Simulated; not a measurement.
**Ti₃H: 6 runs along one coordinate**

System: Ti₃H (slab, 8 atoms in the cell).
Method: DFT PBE, scalar-relativistic, plane waves, PAW, no spin polarisation.

The 6 runs differ only in the geometry, by a shift of atoms along one path in a fixed cell. The shift s is measured from run 4: H7 moves along the Cartesian direction (0.00, 0.00, 1.00), and H8 with it in fixed proportion. The structure derives from an entry of the Crystallography Open Database.

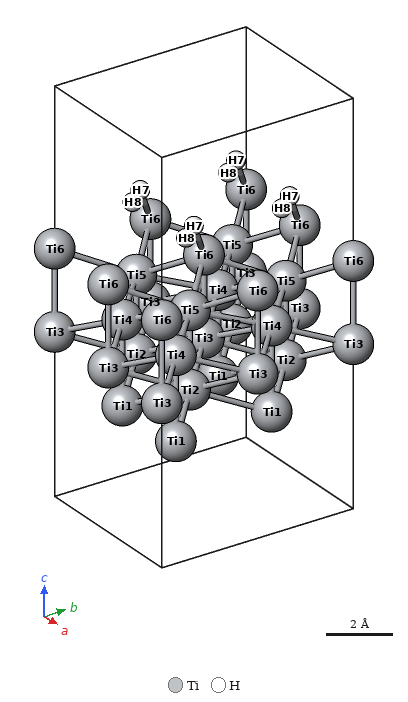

Figure 1. The structure of run 4 (ball-and-stick view of the 2 × 2 repeat of the cell, with the vacuum cut short, seen slightly off an axis; atoms are numbered from 1 in the order of the input).

### Input of run 4
```yaml
crystal:
  lattice:
    - [4.6039800811, 0.0, 0.0]
    - [-2.3019900405, 3.9871637087, 0.0]
    - [0.0, 0.0, 22.4969948581]
  atoms:
    - { symbol: Ti, position: [0.6666666667, 0.3333333333, 0.1778015253] }
    - { symbol: Ti, position: [0.3333333333, 0.6666666667, 0.2195752601] }
    - { symbol: Ti, position: [0.0, 0.0, 0.261348995] }
    - { symbol: Ti, position: [0.6666666667, 0.3333333333, 0.2980583739] }
    - { symbol: Ti, position: [0.3333333333, 0.6666666667, 0.3304600279] }
    - { symbol: Ti, position: [0.0, 0.0, 0.3776946615] }
    - { symbol: H, position: [0.2395950203, 0.7604049797, 0.4403696992] }
    - { symbol: H, position: [0.4270716464, 0.5729283536, 0.4403696992] }
basis:
  ecutwfc: 420
kpoints:
  mp_grid: { grid: [6, 6, 1] }
hamiltonian:
  xc: pbe
scf:
  occupations: { method: gaussian, width: 0.1 }
output:
  forces: true
  eigenvalues: true
efield:
  axis: 3
  dipole_correction: true
  ramp_width: 0.04
```

Command:
```bash
dft run input.yaml --threads 1 --pin off --max-ram 3072MiB --backend cpu --events-out ev --progress --plain --runs-dir out
```

Run 5 differs from it as follows:
```diff
-    - { symbol: H, position: [0.2395950203, 0.7604049797, 0.4403696992] }
-    - { symbol: H, position: [0.4270716464, 0.5729283536, 0.4403696992] }
+    - { symbol: H, position: [0.2395950203, 0.7604049797, 0.4545938212] }
+    - { symbol: H, position: [0.4270716464, 0.5729283536, 0.4545938212] }
```

### Results, with one run withheld

| run | shift s of H7 (Å) | free energy per atom, from the lowest run given (meV) | force along the path (eV/Å) |
| --- | --- | --- | --- |
| 1 | −0.9600 | 0.00 | 1.892 |
| 2 | −0.6400 | 9.79 | −1.759 |
| 3 | −0.3200 | 106.55 | −2.787 |
| 4 | 0.0000 | 216.40 | −2.571 |
| 5 | 0.3200 | ? | ? |
| 6 | 0.6400 | 364.31 | −1.128 |

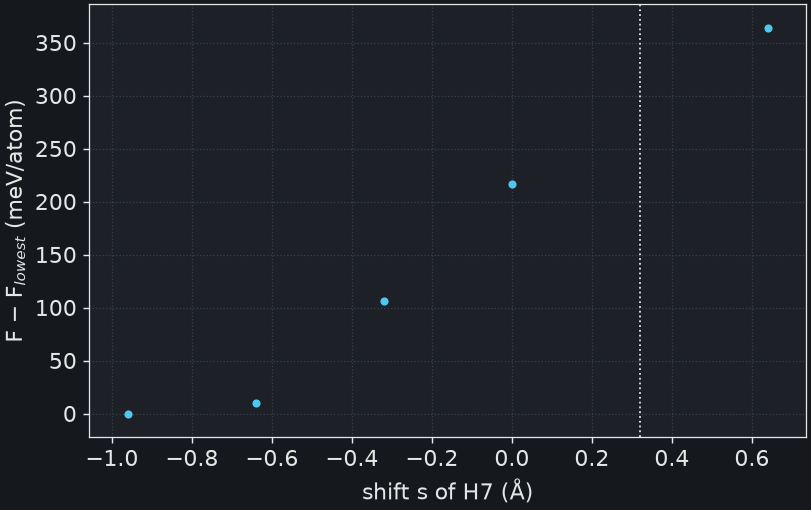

Figure 2. Free energy per atom of the runs given; the dotted line marks run 5.

What should run 5 give?

A cubic polynomial in the coordinate, fitted to the 5 runs given, misses them by at most 4.97 meV per atom. With x = s + 0.2560, it reads F = 124.12 + 359.47 x + 99.558 x² − 225.31 x³ (meV per atom). At run 5 it gives 321.15 meV per atom, and the run itself gives 305.52. The slope of the fit gives a force −dF/ds of −1.999 eV/Å along the path (summed over the atoms that move), and the printed forces give −1.847 eV/Å. The fit has its minimum at s = −0.8527 Å. So low a polynomial doesn't follow these energies more closely.

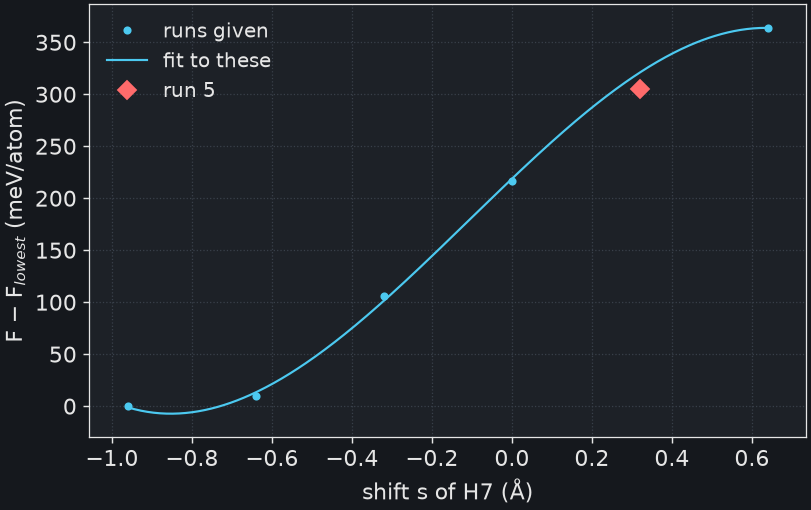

Figure 3. The fit and the withheld run.

### Output, shortened to warnings, some set-up lines, iterations and results (run 5)
```
Basis set: ecut = 420 eV, 8133 PW (Γ), exchange–correlation on 64×64×320 points (8 copies of the dense FFT grid, shifted against one another)
Symmetry: 2 space group operations
k-points: 13 of 36 (time reversal used)
Initial density: superposition of atomic densities (neutral atoms: chi_scale 0, normalization atom), corrected by the library's trained network
[...]
SCF iter   1: F=—  HF=-15022.757865 eV  |F-HF|=—  |Δ(HF+E_count)|=         —  Δρ=1.00e-2  dr2=2.54e0  ethr=1.77e-3  p=-0.146 e·Å  D=-6.41e-2 V/Å  ΔV_dip=1.44 eV  …
SCF iter   2: F=—  HF=-15022.713981 eV  |F-HF|=—  |Δ(HF+E_count)|=   4.39e-2  Δρ=4.36e-3  dr2=2.19e-1  ethr=1.77e-3  p=-0.126 e·Å  D=-5.51e-2 V/Å  ΔV_dip=1.24 eV  …
SCF iter   3: F=—  HF=-15022.710827 eV  |F-HF|=—  |Δ(HF+E_count)|=   3.15e-3  Δρ=1.73e-3  dr2=2.02e-2  ethr=2.96e-4  p=-0.133 e·Å  D=-5.84e-2 V/Å  ΔV_dip=1.31 eV  …
SCF iter   4: F=—  HF=-15022.710372 eV  |F-HF|=—  |Δ(HF+E_count)|=   4.55e-4  Δρ=6.85e-4  dr2=3.87e-3  ethr=2.73e-5  p=-0.130 e·Å  D=-5.72e-2 V/Å  ΔV_dip=1.29 eV  …
SCF iter   5: F=—  HF=-15022.710499 eV  |F-HF|=—  |Δ(HF+E_count)|=   1.27e-4  Δρ=2.51e-4  dr2=3.79e-4  ethr=5.23e-6  p=-0.129 e·Å  D=-5.67e-2 V/Å  ΔV_dip=1.27 eV  …
SCF iter   6: F=—  HF=-15022.710533 eV  |F-HF|=—  |Δ(HF+E_count)|=   3.44e-5  Δρ=1.21e-4  dr2=9.01e-5  ethr=5.13e-7  p=-0.129 e·Å  D=-5.66e-2 V/Å  ΔV_dip=1.27 eV  …
SCF iter   7: F=—  HF=-15022.710659 eV  |F-HF|=—  |Δ(HF+E_count)|=   1.25e-4  Δρ=6.92e-5  dr2=1.67e-5  ethr=1.22e-7  p=-0.129 e·Å  D=-5.66e-2 V/Å  ΔV_dip=1.27 eV  …
SCF iter   8: F=—  HF=-15022.710681 eV  |F-HF|=—  |Δ(HF+E_count)|=   2.21e-5  Δρ=4.25e-5  dr2=6.04e-6  ethr=2.25e-8  p=-0.129 e·Å  D=-5.65e-2 V/Å  ΔV_dip=1.27 eV  …
SCF iter   9: F=—  HF=-15022.710692 eV  |F-HF|=—  |Δ(HF+E_count)|=   1.13e-5  Δρ=2.18e-5  dr2=2.70e-6  ethr=8.17e-9  p=-0.129 e·Å  D=-5.66e-2 V/Å  ΔV_dip=1.27 eV  …
SCF iter  10: F=—  HF=-15022.710698 eV  |F-HF|=—  |Δ(HF+E_count)|=   6.40e-6  Δρ=9.74e-6  dr2=2.72e-7  ethr=3.64e-9  p=-0.129 e·Å  D=-5.66e-2 V/Å  ΔV_dip=1.27 eV  …
SCF iter  11: F=—  HF=-15022.710700 eV  |F-HF|=—  |Δ(HF+E_count)|=   1.67e-6  Δρ=5.21e-6  dr2=1.12e-7  ethr=1.35e-10  p=-0.129 e·Å  D=-5.66e-2 V/Å  ΔV_dip=1.27 eV  …
SCF iter  12: F=-15022.710701 eV  HF=-15022.710701 eV  |F-HF|=1.62e-7  |Δ(HF+E_count)|=   5.64e-7  Δρ=1.72e-6  dr2=1.52e-8  ethr=1.35e-10  p=-0.129 e·Å  D=-5.66e-2 V/Å  …
SCF 1 converged in 12 iterations: F = -15022.710701 eV  dr2 = 1.52e-8
SCF converged after 12 iterations
Free energy (F): -15022.710701 eV
Harris-Foulkes:  -15022.710701 eV  (|F-HF|=1.62e-7)
Internal energy: -15022.622263 eV  (E = F + TS)
E sigma→0 (E₀):  -15022.666482 eV
Entropy (-TS):   -0.088438 eV (-11.055 meV/atom)
Fermi energy:    0.462211 eV
Dipole field:    D = -0.056582 V/Å  (p = -0.129132 e·Å, saw-weighted, corrected)
Work function:   Φ+ = 4.7244 eV   Φ− = 3.4515 eV
Levels:          The Fermi level and band energies are counted from a zero that moves with the ramp; work functions are not
--- Per-component energies (eV) ---
  E_band       = -1866.260802
  E_kinetic    = 1650.741061
  E_local      = -61758.512629  (includes V_loc(G=0)·N_el)
  E_nonlocal   = 58.244344
  E_hartree    = 29980.425178
  E_xc         = -594.068067
  E_vxc        = -743.166976  (∫ρ·V_xc dr)
  E_paw        = -6289.340916  (= ΣΔE_a)
  E_vpaw       = -1031.227848  (= ΣTr[D̂ρ^β])
  E_aug_tail   = -0.001045  (compensation charges beyond the density's cutoff)
  E_efield     = 0.003653  (sawtooth field / dipole correction)
  E_vefield    = -3.187929  (∫n·V_field dr)
  E_ewald      = 21929.886157
  E_smearing   = -0.088438  (= −TS)
  E_closure    = 0.000000  (closes the sum)
  Σ components = -15022.710701   (vs F -15022.710701, Δ=0.00e0)
--- Forces (eV/Å), atoms counted from 1 ---
  atom   1  Ti     0.01567295    -0.00904878     0.08003890
  atom   2  Ti    -0.02529872     0.01460622     0.28361866
  atom   3  Ti    -0.02452783     0.01416115    -0.45672270
  atom   4  Ti    -0.00213701     0.00123380    -0.23291317
  atom   5  Ti    -0.02971547     0.01715623     1.33904046
  atom   6  Ti     0.18267777    -0.10546906     0.83443419
  atom   7  H      1.11669536    -0.64472436    -0.88302877
  atom   8  H     -1.23336791     0.71208529    -0.96436882
  max |Σ_I F_I| component: 9.88e-5 eV/Å
```

Time and hardware: 6 timed runs behind this (PBE single point; inputs of 8 atoms) needed 23 to 28 s of wall time each (median 25 s), on one thread of Arm Neoverse V1. The hosts were shared, and the program was a development build.
